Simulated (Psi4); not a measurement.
# HBr (hydrogen bromide) at SVWN5/cc-pVTZ

What is the vertical singlet–triplet gap of HBr (hydrogen bromide) at SVWN5/cc-pVTZ? 

The calculation is run with Psi4 1.11.

3 further runs of the same task are left out: 2 that didn't finish, 1 set aside as unsound or not needed.

**Measured values to compare with.**

NIST CCCBDB quotes, for the gas: dipole moment 0.83 D.

The results are compared with them further down.

### Step 1. The molecule

HBr: 2 atoms, total charge 0, spin state singlet. SMILES: `Br`. The coordinates come from a PBE0-D4/def2-TZVP relaxation.

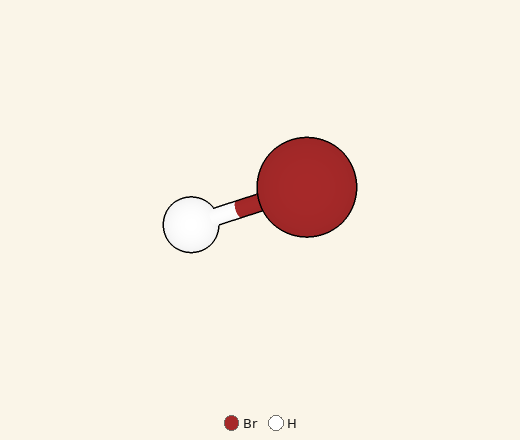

The structure, seen from a chosen angle (bromine red, hydrogen white).

### Step 2. Energy and forces at SVWN5/cc-pVTZ

brh.py

```python
import psi4

psi4.set_memory(2200000000)
psi4.set_num_threads(1)
psi4.core.set_output_file('output.dat', False)

molecule = psi4.geometry("""
Br
H 1 1.420474
symmetry c1
""")

psi4.set_options({
    'basis': 'cc-pVTZ',
    'puream': True,
    'e_convergence': 1e-09,
    'd_convergence': 1e-08,
    'scf_type': 'pk',
    'dft_radial_points': 99,
    'dft_spherical_points': 590,
})

e_tot, wfn = psi4.gradient("scf", dft_functional={"name": "SVWN5", "x_functionals": {"LDA_X": {}}, "c_functionals": {"LDA_C_VWN": {}}}, molecule=molecule, return_wfn=True)
psi4.oeprop(wfn, "DIPOLE", "QUADRUPOLE", "WIBERG_LOWDIN_INDICES", title="SCF")
print('gradient / Eh bohr^-1')
print(e_tot.np.round(6))
print(f'energy = {wfn.energy():.10f} Eh')
```

Run with:

```bash
$ python brh.py
```

output.dat:

```text
[...]
  Running in c1 symmetry.
[...]
  Nuclear repulsion =   13.038747892217669
[...]
  Multiplicity = 1
[...]
  Nalpha       = 18
  Nbeta        = 18
[...]
    Number of basis functions: 57
[...]
   @RKS iter   1: -2570.93214742921191   -1.09269e+00   2.19700e-02 ADIIS/DIIS
[...]
   @RKS iter   9: -2571.24344677696263   -2.72848e-12   3.50371e-09 DIIS
[...]
    Orbital Energies [Eh]
    ---------------------
    Doubly Occupied:
       1A   -480.214661     2A    -61.747991     3A    -55.723943
       4A    -55.719940     5A    -55.719940     6A     -8.393366
       7A     -6.291049     8A     -6.279110     9A     -6.279110
      10A     -2.515618    11A     -2.512057    12A     -2.512057
      13A     -2.503226    14A     -2.503226    15A     -0.736465
      16A     -0.410176    17A     -0.277970    18A     -0.277970
[...]
  @RKS Final Energy: -2571.24344677696263
   => Energetics <=
    Nuclear Repulsion Energy =             13.0387478922176694
    One-Electron Energy =               -3607.8647131869938676
    Two-Electron Energy =                1111.6355071745340410
    DFT Exchange-Correlation Energy =     -88.0529886567202453
    Empirical Dispersion Energy =           0.0000000000000000
    VV10 Nonlocal Energy =                  0.0000000000000000
    Total Energy =                      -2571.2434467769626281
[...]
  -Total Gradient:
     Atom            X                  Y                   Z
    ------   -----------------  -----------------  -----------------
       1        0.000000000000    -0.000000000001     0.005439012135
       2       -0.000000000000    -0.000000000000    -0.005438993508
[...]
 Multipole Moments:
 ------------------------------------------------------------------------------------
     Multipole            Electronic (a.u.)      Nuclear  (a.u.)        Total (a.u.)
 ------------------------------------------------------------------------------------
 L = 1.  Multiply by 2.5417464519 to convert [e a0] to [Debye]
 Dipole X            :          0.0000000            0.0000000            0.0000000
 Dipole Y            :          0.0000000            0.0000000            0.0000000
 Dipole Z            :         -1.0766170            1.4657920            0.3891750
 Magnitude           :                                                    0.3891750
 L = 2.  Multiply by 1.3450342976 to convert [e a0^2] to [Debye ang]
 Quadrupole XX       :        -14.8336002            0.0000000          -14.8336002
 Quadrupole XY       :          0.0000000            0.0000000            0.0000000
[...]
```

Standard output:

```text
gradient / Eh bohr^-1
[[ 0.       -0.        0.005439]
 [-0.       -0.       -0.005439]]
energy = -2571.2434467770 Eh
```

It took 56 s on 1 thread of Intel Xeon at 2.70GHz, shared host; peak memory 1.1 GiB.

### Step 3. The triplet: a single-point energy at USVWN5/cc-pVTZ

job.py

```python
import psi4

psi4.set_memory(2200000000)
psi4.set_num_threads(1)
psi4.core.set_output_file('output.dat', False)

m = psi4.geometry("""
0 3
Br    -0.603220     0.217960    -0.305050
H      0.603220    -0.217960     0.305050
symmetry c1
no_reorient
no_com
""")

psi4.set_options({
    'basis': 'cc-pVTZ',
    'reference': 'uks',
    'puream': True,
    'e_convergence': 1e-09,
    'd_convergence': 1e-06,
    'scf_type': 'pk',
    'dft_radial_points': 99,
    'dft_spherical_points': 590,
    'maxiter': 150,
    'level_shift': 0.3,
    'level_shift_cutoff': 1e-09,
})

result, w = psi4.energy('scf', dft_functional={"name": "SVWN5", "x_functionals": {"LDA_X": {}}, "c_functionals": {"LDA_C_VWN": {}}}, return_wfn=True)
psi4.oeprop(w, 'MAYER_INDICES', 'QUADRUPOLE', 'WIBERG_LOWDIN_INDICES')
print('E =', round(result, 9))
```

Run with:

```bash
$ python job.py
```

output.dat:

```text
[...]
  Running in c1 symmetry.
[...]
  Nuclear repulsion =   13.038750007487819
[...]
  Multiplicity = 3
[...]
  Nalpha       = 19
  Nbeta        = 17
[...]
    Number of basis functions: 57
[...]
   @UKS iter   1: -2570.76892675179488   -9.29472e-01   2.01932e-02 DIIS/ADIIS/SHIFT
[...]
   @UKS iter  13: -2571.00425187648307   -9.22228e-10   2.01137e-07 DIIS/SHIFT
[...]
   @S^2 Observed:                2.001189252E+00
[...]
    Orbital Energies [Eh]
    ---------------------
    Alpha Occupied:
       1A   -480.295207     2A    -61.826585     3A    -55.804922
       4A    -55.799246     5A    -55.797196     6A     -8.473623
       7A     -6.375418     8A     -6.361094     9A     -6.354354
      10A     -2.599560    11A     -2.597009    12A     -2.591983
      13A     -2.581231    14A     -2.581109    15A     -0.810308
      16A     -0.445414    17A     -0.382142    18A     -0.339473
      19A     -0.070525
    Alpha Virtual:
      20A      0.417601    21A      0.472432    22A      0.476012
      23A      0.493131    24A      0.511587    25A      0.536853
[...]
  @UKS Final Energy: -2571.00425187648307
   => Energetics <=
    Nuclear Repulsion Energy =             13.0387500074878186
    One-Electron Energy =               -3605.0822363933639281
    Two-Electron Energy =                1109.0679373055681936
    DFT Exchange-Correlation Energy =     -88.0287027961755939
    Empirical Dispersion Energy =           0.0000000000000000
    VV10 Nonlocal Energy =                  0.0000000000000000
    Total Energy =                      -2571.0042518764830675
[...]
 Multipole Moments:
 ------------------------------------------------------------------------------------
     Multipole            Electronic (a.u.)      Nuclear  (a.u.)        Total (a.u.)
 ------------------------------------------------------------------------------------
 L = 1.  Multiply by 2.5417464519 to convert [e a0] to [Debye]
 Dipole X            :         38.2939168          -38.7573002           -0.4633834
 Dipole Y            :        -13.8366468           14.0040800            0.1674332
 Dipole Z            :         19.3653382          -19.5996725           -0.2343342
 Magnitude           :                                                    0.5455920
 L = 2.  Multiply by 1.3450342976 to convert [e a0^2] to [Debye ang]
 Quadrupole XX       :        -63.6074964           46.7790825          -16.8284138
 Quadrupole XY       :         18.3074972          -16.9025709            1.4049263
[...]
```

On the terminal:

```text
E = -2571.004251876
```

Run time: 20 s. Hardware: 1 thread of Intel Xeon at 2.70GHz, shared host; peak memory 1.1 GiB.

### Step 4. Outcome

Level: SVWN5/cc-pVTZ.

| quantity | value |
| --- | --- |
| singlet: total energy | -2571.24345 Eh |
| singlet: dipole moment | 0.99 D |
| singlet: HOMO energy | -7.56 eV |
| singlet: LUMO energy | -1.29 eV |
| singlet: HOMO–LUMO gap | 6.27 eV |
| singlet: largest force on an atom | 0.280 eV/Å |
| triplet: total energy | -2571.00425 Eh |
| triplet: dipole moment | 1.39 D |
| triplet: HOMO energy (highest over α and β) | -1.92 eV |
| triplet: ⟨S²⟩ | 2.001 |
| vertical energy of the triplet above the singlet | 6.509 eV |

In words: At this shape the triplet lies 6.51 eV (150 kcal/mol) above the singlet. The largest force (singlet) is 0.28 eV/Å: the shape isn't a stationary point for this species at this level. At SVWN5/cc-pVTZ: Experiment gives 0.83 D for the dipole moment (NIST CCCBDB), so the computed value is 0.16 D (19 %) too high.
